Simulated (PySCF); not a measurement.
**C₂H₃F: electronic excitations at several levels of theory, part 1 of 2**

How much do the electronic excitations of C₂H₃F (`C=CF`) depend on the level of theory, and what does each level cost?

Computed with PySCF 2.14.0, with density-fitted response routines of our own, on a single molecule in the gas phase. Atoms are numbered from 0 throughout.

**Measured values to compare with.**

From NIST CCCBDB Release 22 (SRD 101), experimental dipoles, for the gas: dipole moment 1.43 D.

The runs below are set against these values where they give the same quantity.

### 1 The molecule as given

6 atoms, charge 0, multiplicity 1; geometry from: MMFF94s.

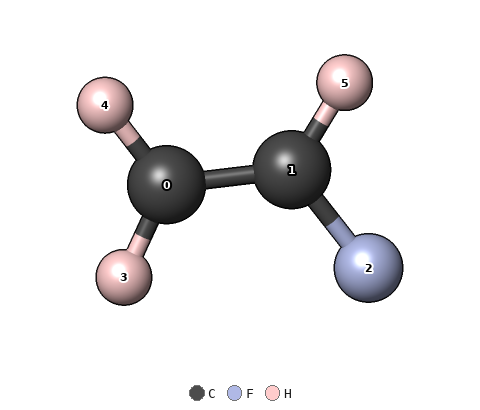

As it starts; carbon dark grey, fluorine light blue, hydrogen pink, atoms numbered.

### 2 Geometry optimisation at PBE0-D3(BJ)/def2-SVP

Job settings and geometry (Å):

```
{"job": {"xc": "PBE0", "basis": "def2-SVP", "d3": "d3bj", "grid": 1, "kind": "geom"}, "charge": 0, "multiplicity": 1}
C     -0.703523    -0.074205     0.001826
C      0.606799     0.155278    -0.015946
F      1.494224    -0.840671     0.153299
H     -1.082406    -1.078606     0.154660
H     -1.414427     0.732093    -0.135087
H      1.099333     1.106110    -0.158752
```

The program printed:

```text
step   0  E = -177.49780631  max force = 0.020506
step   1  E = -177.49654870  max force = 0.010526
step   2  E = -177.49761369  max force = 0.005794
step   3  E = -177.49792623  max force = 0.009464
step   4  E = -177.49833464  max force = 0.000936
step   5  E = -177.49834098  max force = 0.000423
step   6  E = -177.49834615  max force = 0.000193
optimisation converged
```

Wall time 4.8 s (1 thread, shared host).

Along the way: (the energy doesn't fall at every step)

| step | energy from step 0 (eV) | largest force component (eV/Å) |
| --- | --- | --- |
| 0 | 0.0000 | 1.0545 |
| 1 | 0.0342 | 0.5413 |
| 2 | 0.0052 | 0.2979 |
| 3 | -0.0033 | 0.4867 |
| 4 | -0.0144 | 0.0481 |
| 5 | -0.0145 | 0.0218 |
| 6 | -0.0147 | 0.0099 |

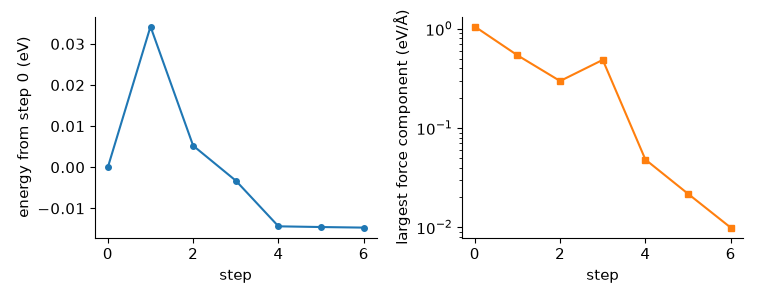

Energy and largest force along the relaxation.

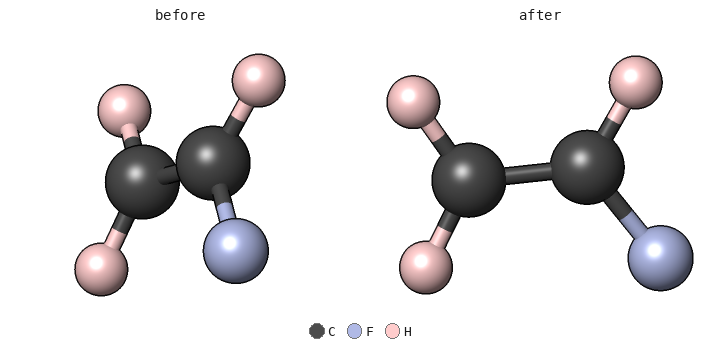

Before and after, at one scale.

Distances of close pairs at the start and the end, largest changes first:

| bond | before (Å) | after (Å) | change (Å) |
| --- | --- | --- | --- |
| C1–F2 | 1.345 | 1.329 | -0.016 |
| C1–H5 | 1.080 | 1.095 | +0.015 |
| C0–H3 | 1.084 | 1.092 | +0.008 |
| C0–H4 | 1.084 | 1.090 | +0.007 |
| C0–C1 | 1.330 | 1.326 | -0.005 |

The final coordinates are the input of the step that follows.

| at the end point | value |
| --- | --- |
| point group (found at 0.08 Å tolerance) | Cs |
| rotational constants (GHz, main isotopes) | 66.011, 10.634, 9.158 |
| dipole moment (D) | 1.26 |

### 3 Excited states and response: PBE0/def2-SVPD

Job settings and geometry (Å):

```
{"job": {"kind": "uv", "xc": "PBE0", "basis": "def2-SVPD", "ip": true}, "charge": 0, "multiplicity": 1}
C     -0.347563    -0.127294     0.599294
C      0.314227     0.172517    -0.509779
F      0.553231    -0.715440    -1.469339
H     -0.730709    -1.134647     0.774247
H     -0.513018     0.644555     1.351407
H      0.723830     1.160311    -0.745850
```

With the program's defaults for keys left out, this is: TDDFT PBE0/def2-SVPD, vertical, gas phase, core orbitals frozen in the response.

The program printed:

```text
coarse grid: 5120 points
cycle   1  E = -177.4532860432  dE =  2.324e-01  |g| = 3.999e-01  |ddm| = 2.829e+00
cycle   2  E = -177.4289933274  dE =  2.429e-02  |g| = 5.336e-01  |ddm| = 7.289e-01
cycle   3  E = -177.4844525631  dE = -5.546e-02  |g| = 5.421e-02  |ddm| = 4.166e-01
cycle   4  E = -177.4851342836  dE = -6.817e-04  |g| = 2.187e-02  |ddm| = 7.575e-02
cycle   5  E = -177.4852376558  dE = -1.034e-04  |g| = 7.220e-03  |ddm| = 2.350e-02
cycle   6  E = -177.4852471297  dE = -9.474e-06  |g| = 2.406e-03  |ddm| = 8.256e-03
final grid: 50136 points
cycle   7  E = -177.5090409433  dE = -9.507e-06  |g| = 3.562e-03  |ddm| = 3.296e-02
cycle   8  E = -177.5090379183  dE =  3.025e-06  |g| = 4.970e-03  |ddm| = 8.607e-03
cycle   9  E = -177.5090442609  dE = -6.343e-06  |g| = 7.362e-04  |ddm| = 5.085e-03
cycle  10  E = -177.5090444023  dE = -1.414e-07  |g| = 9.639e-05  |ddm| = 7.605e-04
cycle  11  E = -177.5090444038  dE = -1.487e-09  |g| = 5.813e-05  |ddm| = 1.306e-04
cycle  12  E = -177.5090444044  dE = -5.197e-10  |g| = 5.971e-06  |ddm| = 3.548e-05
converged SCF energy = -177.5090444044

Static polarisability (au): isotropic 27.198, principal 20.648 25.649 35.296

Singlet excitations
state   eV       nm        f      main configurations
  1   7.4189    167.1   0.04293   H->L+1 0.99
  2   7.7275    160.4   0.32491   H->L 0.95
  3   8.0306    154.4   0.00761   H->L+2 0.96
  4   8.7694    141.4   0.00079   H-1->L 0.60, H->L+3 0.38
  5   8.8512    140.1   0.00244   H->L+3 0.55, H-1->L 0.39
  6   9.2457    134.1   0.00264   H->L+4 0.90
  7   9.7975    126.5   0.00036   H-2->L 0.96
  8  10.1197    122.5   0.01017   H->L+5 0.98
  9  10.3720    119.5   0.00081   H->L+6 0.54, H-1->L+1 0.42
 10  10.4709    118.4   0.01048   H-1->L+1 0.50, H->L+6 0.44

Triplet excitations (Tamm-Dancoff, eV): 4.4126 7.2208 7.8359 8.2950
Vertical ionisation energy (delta-SCF) = 10.4212 eV
```

Run time: 4.9 s. Hardware: 1 thread, shared host.

Frontier orbitals and where they lie:

| orbital | eV | atoms |
| --- | --- | --- |
| HOMO−3 | -13.42 | F2 80 %, C1 15 % |
| HOMO−2 | -11.65 | C0 40 %, H4 20 %, F2 19 % |
| HOMO−1 | -10.72 | F2 42 %, C1 23 %, C0 14 % |
| HOMO | -7.78 | C0 41 %, C1 33 %, F2 16 % |
| LUMO | 0.15 | C1 38 %, C0 35 %, F2 9 % |
| LUMO+1 | 1.06 | C1 34 %, C0 28 %, H4 14 % |
| LUMO+2 | 1.61 | H3 26 %, C0 22 %, H5 18 % |

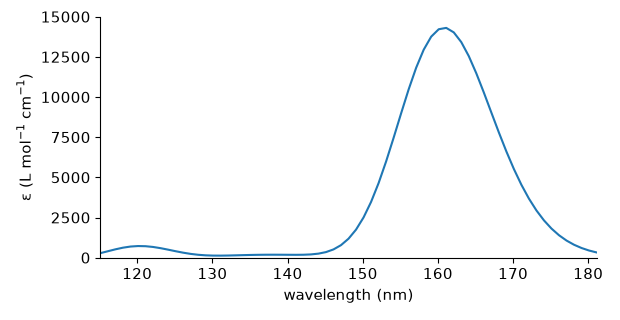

Absorption spectrum: each of the 10 states is a Gaussian band of 0.4 eV half-width at 1/e. Beyond the last state computed it falls off for lack of states.

Ground-state properties from the same run:

| property | computed | measured |
| --- | --- | --- |
| dipole moment (D) | 1.34 | 1.43 |
| polarisability (Å³) | 4.03 | – |
| HOMO–LUMO gap (eV) | 7.93 | – |
| −ε(HOMO) (eV) | 7.78 | – |

Measured: gas; NIST CCCBDB Release 22 (SRD 101), experimental dipoles.

### 4 Excited states and response: BHandHLYP/def2-SVPD

Same as in step 3 but for these lines:

```diff
@@ -1,2 +1,2 @@
-{"job": {"kind": "uv", "xc": "PBE0", "basis": "def2-SVPD", "ip": true}, "charge": 0, "multiplicity": 1}
+{"job": {"kind": "uv", "xc": "BHandHLYP", "basis": "def2-SVPD", "ip": true}, "charge": 0, "multiplicity": 1}
 C     -0.347563    -0.127294     0.599294
```

Method: TDDFT BHandHLYP/def2-SVPD, vertical, gas phase, core orbitals frozen in the response.

The program printed:

```text
coarse grid: 5120 points
cycle   1  E = -177.5588636848  dE =  2.685e-01  |g| = 4.120e-01  |ddm| = 2.823e+00
cycle   2  E = -177.5622777844  dE = -3.414e-03  |g| = 4.186e-01  |ddm| = 6.518e-01
cycle   3  E = -177.5932909252  dE = -3.101e-02  |g| = 3.291e-02  |ddm| = 3.171e-01
cycle   4  E = -177.5935426297  dE = -2.517e-04  |g| = 7.352e-03  |ddm| = 3.847e-02
cycle   5  E = -177.5935576354  dE = -1.501e-05  |g| = 2.547e-03  |ddm| = 1.454e-02
cycle   6  E = -177.5935593256  dE = -1.690e-06  |g| = 4.508e-04  |ddm| = 3.113e-03
final grid: 50136 points
cycle   7  E = -177.6112187174  dE = -6.529e-06  |g| = 1.996e-03  |ddm| = 2.747e-02
cycle   8  E = -177.6112187389  dE = -2.159e-08  |g| = 2.083e-03  |ddm| = 4.267e-03
cycle   9  E = -177.6112195853  dE = -8.463e-07  |g| = 2.147e-04  |ddm| = 1.606e-03
cycle  10  E = -177.6112195939  dE = -8.690e-09  |g| = 5.310e-05  |ddm| = 2.320e-04
cycle  11  E = -177.6112195947  dE = -7.818e-10  |g| = 1.263e-05  |ddm| = 8.227e-05
converged SCF energy = -177.6112195947

Static polarisability (au): isotropic 26.808, principal 20.331 25.003 35.088

Singlet excitations
state   eV       nm        f      main configurations
  1   7.5337    164.6   0.04862   H->L+1 0.96
  2   7.7675    159.6   0.36040   H->L 0.97
  3   8.1925    151.3   0.00717   H->L+2 0.90
  4   9.0029    137.7   0.00504   H->L+3 0.78, H->L+4 0.12
  5   9.3516    132.6   0.00040   H-1->L 0.61, H->L+4 0.29
  6   9.4062    131.8   0.00365   H->L+4 0.45, H-1->L 0.33, H->L+3 0.13
  7  10.2667    120.8   0.00407   H->L+5 0.58, H-2->L 0.34
  8  10.3294    120.0   0.00373   H-2->L 0.62, H->L+5 0.35
  9  10.5661    117.3   0.00404   H->L+6 0.96
 10  10.8670    114.1   0.14609   H->L+7 0.82, H->L+8 0.14

Triplet excitations (Tamm-Dancoff, eV): 4.3143 7.3440 8.0132 8.6196
Vertical ionisation energy (delta-SCF) = 10.3090 eV
```

Run time: 4.8 s. Hardware: 1 thread, shared host.

This run: HOMO -8.88 eV, LUMO 1.23 eV; lowest singlet 7.53 eV.

### 5 Excited states and response: CAM-B3LYP/def2-SVPD

Same as in step 4 but for these lines:

```diff
@@ -1,2 +1,2 @@
-{"job": {"kind": "uv", "xc": "BHandHLYP", "basis": "def2-SVPD", "ip": true}, "charge": 0, "multiplicity": 1}
+{"job": {"kind": "uv", "xc": "CAM-B3LYP", "basis": "def2-SVPD", "ip": true}, "charge": 0, "multiplicity": 1}
 C     -0.347563    -0.127294     0.599294
```

With the program's defaults for keys left out, this is: TDDFT CAM-B3LYP/def2-SVPD, vertical, gas phase, core orbitals frozen in the response.

The program printed:

```text
coarse grid: 5120 points
cycle   1  E = -177.5700419937  dE =  2.597e-01  |g| = 4.235e-01  |ddm| = 2.935e+00
cycle   2  E = -177.5641434683  dE =  5.899e-03  |g| = 4.902e-01  |ddm| = 6.875e-01
cycle   3  E = -177.6053326367  dE = -4.119e-02  |g| = 3.427e-02  |ddm| = 3.469e-01
cycle   4  E = -177.6055408892  dE = -2.083e-04  |g| = 1.255e-02  |ddm| = 4.228e-02
cycle   5  E = -177.6055698573  dE = -2.897e-05  |g| = 7.019e-03  |ddm| = 1.921e-02
cycle   6  E = -177.6055808632  dE = -1.101e-05  |g| = 1.086e-03  |ddm| = 7.070e-03
cycle   7  E = -177.6055811869  dE = -3.236e-07  |g| = 3.581e-04  |ddm| = 1.553e-03
final grid: 50136 points
cycle   8  E = -177.6327921100  dE = -1.148e-05  |g| = 2.132e-03  |ddm| = 2.743e-02
cycle   9  E = -177.6327921913  dE = -8.128e-08  |g| = 2.252e-03  |ddm| = 4.771e-03
cycle  10  E = -177.6327931410  dE = -9.497e-07  |g| = 3.229e-04  |ddm| = 1.722e-03
cycle  11  E = -177.6327931583  dE = -1.729e-08  |g| = 6.361e-05  |ddm| = 2.768e-04
cycle  12  E = -177.6327931592  dE = -9.562e-10  |g| = 1.637e-05  |ddm| = 9.931e-05
converged SCF energy = -177.6327931592

Static polarisability (au): isotropic 27.289, principal 20.585 25.708 35.574

Singlet excitations
state   eV       nm        f      main configurations
  1   7.4012    167.5   0.04423   H->L+1 0.96
  2   7.6600    161.9   0.33376   H->L 0.96
  3   8.0715    153.6   0.00748   H->L+2 0.91
  4   8.8115    140.7   0.00263   H->L+3 0.72, H-1->L 0.15
  5   8.9102    139.1   0.00086   H-1->L 0.82, H->L+3 0.11
  6   9.2758    133.7   0.00182   H->L+4 0.79, H->L+3 0.11
  7   9.8439    126.0   0.00023   H-2->L 0.96
  8  10.1375    122.3   0.01125   H->L+5 0.93
  9  10.3672    119.6   0.00123   H->L+6 0.76, H-1->L+1 0.18
 10  10.5004    118.1   0.00954   H-1->L+1 0.63, H->L+6 0.21, H-1->L+2 0.09

Triplet excitations (Tamm-Dancoff, eV): 4.4120 7.2222 7.8960 8.4195
Vertical ionisation energy (delta-SCF) = 10.5018 eV
```

Run time: 5.5 s. Hardware: 1 thread, shared host.

This run: HOMO -9.17 eV, LUMO 1.27 eV; lowest singlet 7.40 eV.

### 6 Excited states and response: wB97X-D/def2-SVPD

Same as in step 5 but for these lines:

```diff
@@ -1,2 +1,2 @@
-{"job": {"kind": "uv", "xc": "CAM-B3LYP", "basis": "def2-SVPD", "ip": true}, "charge": 0, "multiplicity": 1}
+{"job": {"kind": "uv", "xc": "wB97X-D", "basis": "def2-SVPD", "ip": true}, "charge": 0, "multiplicity": 1}
 C     -0.347563    -0.127294     0.599294
```

Level: TDDFT wB97X-D/def2-SVPD, vertical, gas phase, core orbitals frozen in the response.

The program printed:

```text
coarse grid: 5120 points
cycle   1  E = -177.5840393826  dE =  2.613e-01  |g| = 4.241e-01  |ddm| = 2.798e+00
cycle   2  E = -177.5870700815  dE = -3.031e-03  |g| = 4.440e-01  |ddm| = 6.544e-01
cycle   3  E = -177.6199913105  dE = -3.292e-02  |g| = 3.429e-02  |ddm| = 3.227e-01
cycle   4  E = -177.6202030225  dE = -2.117e-04  |g| = 1.361e-02  |ddm| = 4.195e-02
cycle   5  E = -177.6202426991  dE = -3.968e-05  |g| = 6.840e-03  |ddm| = 2.294e-02
cycle   6  E = -177.6202537485  dE = -1.105e-05  |g| = 7.754e-04  |ddm| = 7.590e-03
cycle   7  E = -177.6202539976  dE = -2.491e-07  |g| = 3.342e-04  |ddm| = 1.875e-03
final grid: 50136 points
cycle   8  E = -177.6454783397  dE = -4.828e-05  |g| = 4.122e-03  |ddm| = 8.206e-02
cycle   9  E = -177.6454784621  dE = -1.224e-07  |g| = 4.664e-03  |ddm| = 1.123e-02
cycle  10  E = -177.6454817623  dE = -3.300e-06  |g| = 2.530e-04  |ddm| = 2.820e-03
cycle  11  E = -177.6454817979  dE = -3.567e-08  |g| = 8.156e-05  |ddm| = 1.341e-03
cycle  12  E = -177.6454818004  dE = -2.459e-09  |g| = 3.747e-05  |ddm| = 2.006e-04
cycle  13  E = -177.6454818008  dE = -4.318e-10  |g| = 1.141e-05  |ddm| = 7.733e-05
converged SCF energy = -177.6454818008

Static polarisability (au): isotropic 27.385, principal 21.054 25.665 35.435

Singlet excitations
state   eV       nm        f      main configurations
  1   7.6467    162.1   0.05886   H->L+1 0.96
  2   7.7205    160.6   0.33997   H->L 0.96
  3   8.3474    148.5   0.00761   H->L+2 0.88
  4   8.9161    139.1   0.00002   H-1->L 0.93
  5   9.0952    136.3   0.00468   H->L+3 0.73, H->L+4 0.10
  6   9.5722    129.5   0.00602   H->L+4 0.72, H->L+3 0.12
  7   9.9067    125.2   0.00158   H-2->L 0.92
  8  10.4739    118.4   0.03050   H->L+5 0.87
  9  10.6754    116.1   0.00192   H->L+6 0.67, H-1->L+1 0.23
 10  10.7495    115.3   0.01328   H-1->L+1 0.56, H->L+6 0.28, H-1->L+2 0.09

Triplet excitations (Tamm-Dancoff, eV): 4.5763 7.5787 8.2047 8.5044
Vertical ionisation energy (delta-SCF) = 10.4292 eV
```

Run time: 5.3 s. Hardware: 1 thread, shared host.

Key values: HOMO -9.68 eV, LUMO 2.02 eV; lowest singlet 7.65 eV.

### 7 Excited states and response: LC-wPBE/def2-SVPD

Same as in step 6 but for these lines:

```diff
@@ -1,2 +1,2 @@
-{"job": {"kind": "uv", "xc": "wB97X-D", "basis": "def2-SVPD", "ip": true}, "charge": 0, "multiplicity": 1}
+{"job": {"kind": "uv", "xc": "LC-wPBE", "basis": "def2-SVPD", "ip": true}, "charge": 0, "multiplicity": 1}
 C     -0.347563    -0.127294     0.599294
```

Level: TDDFT LC-wPBE/def2-SVPD, vertical, gas phase, core orbitals frozen in the response.

The program printed:

```text
coarse grid: 5120 points
cycle   1  E = -177.5232960942  dE =  2.878e-01  |g| = 4.393e-01  |ddm| = 2.763e+00
cycle   2  E = -177.5336694921  dE = -1.037e-02  |g| = 4.252e-01  |ddm| = 6.560e-01
cycle   3  E = -177.5629905864  dE = -2.932e-02  |g| = 3.907e-02  |ddm| = 3.156e-01
cycle   4  E = -177.5632722043  dE = -2.816e-04  |g| = 1.574e-02  |ddm| = 5.257e-02
cycle   5  E = -177.5633317793  dE = -5.958e-05  |g| = 7.177e-03  |ddm| = 2.510e-02
cycle   6  E = -177.5633439619  dE = -1.218e-05  |g| = 8.042e-04  |ddm| = 9.066e-03
cycle   7  E = -177.5633444207  dE = -4.588e-07  |g| = 2.542e-04  |ddm| = 2.920e-03
final grid: 50136 points
cycle   8  E = -177.5946030944  dE = -1.057e-05  |g| = 7.714e-03  |ddm| = 2.848e-02
cycle   9  E = -177.5946007681  dE =  2.326e-06  |g| = 8.736e-03  |ddm| = 1.007e-02
cycle  10  E = -177.5946121801  dE = -1.141e-05  |g| = 2.073e-04  |ddm| = 4.831e-03
cycle  11  E = -177.5946121909  dE = -1.074e-08  |g| = 8.532e-05  |ddm| = 3.993e-04
cycle  12  E = -177.5946121929  dE = -2.080e-09  |g| = 1.958e-05  |ddm| = 1.233e-04
cycle  13  E = -177.5946121931  dE = -1.196e-10  |g| = 8.966e-06  |ddm| = 3.091e-05
converged SCF energy = -177.5946121931

Static polarisability (au): isotropic 26.832, principal 20.246 25.135 35.114

Singlet excitations
state   eV       nm        f      main configurations
  1   7.7559    159.9   0.34289   H->L 0.97
  2   7.9688    155.6   0.04906   H->L+1 0.91
  3   8.6887    142.7   0.01015   H->L+2 0.74, H->L+4 0.13
  4   8.9487    138.5   0.00009   H-1->L 0.94
  5   9.3823    132.1   0.00434   H->L+3 0.60, H->L+4 0.14, H->L+2 0.11
  6   9.8527    125.8   0.00161   H-2->L 0.38, H->L+4 0.36, H->L+3 0.11
  7  10.0234    123.7   0.00419   H-2->L 0.60, H->L+4 0.23, H->L+3 0.11
  8  10.8098    114.7   0.03238   H->L+5 0.74, H->L+8 0.10
  9  10.8310    114.5   0.00433   H-1->L+1 0.65, H-1->L+2 0.17
 10  11.0221    112.5   0.01141   H->L+6 0.88

Triplet excitations (Tamm-Dancoff, eV): 4.2637 7.7249 8.4242 8.4420
Vertical ionisation energy (delta-SCF) = 10.4742 eV
```

It took 7 s on 1 thread, shared host.

In short: HOMO -10.57 eV, LUMO 2.53 eV; lowest singlet 7.76 eV.

### 8 TDDFT and polarisability: PBE0/6-31G*

Same as in step 7 but for these lines:

```diff
@@ -1,2 +1,2 @@
-{"job": {"kind": "uv", "xc": "LC-wPBE", "basis": "def2-SVPD", "ip": true}, "charge": 0, "multiplicity": 1}
+{"job": {"kind": "uv", "xc": "PBE0", "basis": "6-31G*"}, "charge": 0, "multiplicity": 1}
 C     -0.347563    -0.127294     0.599294
```

Level: TDDFT PBE0/6-31G*, vertical, gas phase, core orbitals frozen in the response.

The program printed:

```text
coarse grid: 5120 points
cycle   1  E = -177.5939073979  dE =  2.562e-01  |g| = 4.618e-01  |ddm| = 2.147e+00
cycle   2  E = -177.5692271461  dE =  2.468e-02  |g| = 5.953e-01  |ddm| = 7.151e-01
cycle   3  E = -177.6339828925  dE = -6.476e-02  |g| = 6.121e-02  |ddm| = 4.154e-01
cycle   4  E = -177.6348972975  dE = -9.144e-04  |g| = 1.918e-02  |ddm| = 6.992e-02
cycle   5  E = -177.6349717313  dE = -7.443e-05  |g| = 7.990e-03  |ddm| = 2.039e-02
cycle   6  E = -177.6349853543  dE = -1.362e-05  |g| = 1.831e-03  |ddm| = 8.082e-03
cycle   7  E = -177.6349861718  dE = -8.175e-07  |g| = 1.239e-04  |ddm| = 1.403e-03
final grid: 50136 points
cycle   8  E = -177.6227585102  dE = -9.163e-06  |g| = 5.057e-03  |ddm| = 1.018e-02
cycle   9  E = -177.6227563938  dE =  2.116e-06  |g| = 6.364e-03  |ddm| = 8.733e-03
cycle  10  E = -177.6227646634  dE = -8.270e-06  |g| = 8.490e-04  |ddm| = 4.656e-03
cycle  11  E = -177.6227647981  dE = -1.348e-07  |g| = 9.782e-05  |ddm| = 7.813e-04
cycle  12  E = -177.6227647992  dE = -1.007e-09  |g| = 7.056e-05  |ddm| = 1.269e-04
cycle  13  E = -177.6227648004  dE = -1.282e-09  |g| = 7.421e-06  |ddm| = 6.113e-05
cycle  14  E = -177.6227648004  dE = -1.319e-11  |g| = 6.276e-07  |ddm| = 5.668e-06
converged SCF energy = -177.6227648004

Static polarisability (au): isotropic 20.475, principal 9.846 20.650 30.929

Singlet excitations
state   eV       nm        f      main configurations
  1   8.2250    150.7   0.34159   H->L 0.96
  2   8.7951    141.0   0.00177   H->L+1 0.88, H-1->L 0.08
  3   8.9832    138.0   0.00001   H-1->L 0.91
  4   9.5588    129.7   0.00022   H->L+2 0.94
  5  10.1238    122.5   0.00013   H-2->L 0.50, H->L+3 0.48
  6  10.1803    121.8   0.00331   H-2->L 0.49, H->L+3 0.47
  7  11.9970    103.3   0.04529   H-1->L+1 0.78, H-1->L+3 0.10
  8  12.1504    102.0   0.01562   H-4->L 0.97
  9  12.3407    100.5   0.02758   H-3->L 0.91
 10  12.3584    100.3   0.00368   H->L+4 0.98

Triplet excitations (Tamm-Dancoff, eV): 4.4819 8.3665 8.5443 9.0885
```

Wall time 1.6 s (1 thread, shared host).

This run: HOMO -7.33 eV, LUMO 0.87 eV; lowest singlet 8.22 eV.

### 9 TDDFT and polarisability: PBE0/def2-SVP

Same as in step 8 but for these lines:

```diff
@@ -1,2 +1,2 @@
-{"job": {"kind": "uv", "xc": "PBE0", "basis": "6-31G*"}, "charge": 0, "multiplicity": 1}
+{"job": {"kind": "uv", "xc": "PBE0", "basis": "def2-SVP"}, "charge": 0, "multiplicity": 1}
 C     -0.347563    -0.127294     0.599294
```

With the program's defaults for keys left out, this is: TDDFT PBE0/def2-SVP, vertical, gas phase, core orbitals frozen in the response.

The program printed:

```text
coarse grid: 5120 points
cycle   1  E = -177.4342932490  dE =  2.344e-01  |g| = 4.473e-01  |ddm| = 2.374e+00
cycle   2  E = -177.4076516456  dE =  2.664e-02  |g| = 5.855e-01  |ddm| = 7.995e-01
cycle   3  E = -177.4716445528  dE = -6.399e-02  |g| = 5.658e-02  |ddm| = 4.700e-01
cycle   4  E = -177.4723983718  dE = -7.538e-04  |g| = 2.234e-02  |ddm| = 7.222e-02
cycle   5  E = -177.4725046062  dE = -1.062e-04  |g| = 7.703e-03  |ddm| = 2.401e-02
cycle   6  E = -177.4725168530  dE = -1.225e-05  |g| = 2.055e-03  |ddm| = 8.301e-03
cycle   7  E = -177.4725178849  dE = -1.032e-06  |g| = 1.173e-04  |ddm| = 1.667e-03
final grid: 50136 points
cycle   8  E = -177.4963489478  dE = -9.495e-06  |g| = 4.347e-03  |ddm| = 1.114e-02
cycle   9  E = -177.4963479527  dE =  9.951e-07  |g| = 5.124e-03  |ddm| = 7.731e-03
cycle  10  E = -177.4963537027  dE = -5.750e-06  |g| = 7.897e-04  |ddm| = 4.194e-03
cycle  11  E = -177.4963538124  dE = -1.097e-07  |g| = 7.446e-05  |ddm| = 7.530e-04
cycle  12  E = -177.4963538127  dE = -3.751e-10  |g| = 5.980e-05  |ddm| = 1.076e-04
cycle  13  E = -177.4963538137  dE = -9.416e-10  |g| = 6.370e-06  |ddm| = 5.543e-05
converged SCF energy = -177.4963538137

Static polarisability (au): isotropic 21.400, principal 11.957 20.602 31.639

Singlet excitations
state   eV       nm        f      main configurations
  1   8.1015    153.0   0.35339   H->L 0.96
  2   8.3720    148.1   0.00389   H->L+1 0.94
  3   8.8448    140.2   0.00003   H-1->L 0.95
  4   9.0017    137.7   0.00061   H->L+2 0.90
  5   9.6956    127.9   0.00437   H->L+3 0.92
  6   9.9331    124.8   0.00080   H-2->L 0.99
  7  11.1306    111.4   0.00975   H->L+4 0.98
  8  11.5533    107.3   0.10516   H-1->L+1 0.90
  9  11.9984    103.3   0.01362   H-4->L 0.98
 10  12.1600    102.0   0.04455   H-1->L+2 0.74, H-1->L+3 0.10

Triplet excitations (Tamm-Dancoff, eV): 4.4574 8.0682 8.3791 8.6186
```

Run time: 1.9 s. Hardware: 1 thread, shared host.

This run: HOMO -7.58 eV, LUMO 0.51 eV; lowest singlet 8.10 eV.

(Continued in part 2 of 2.)
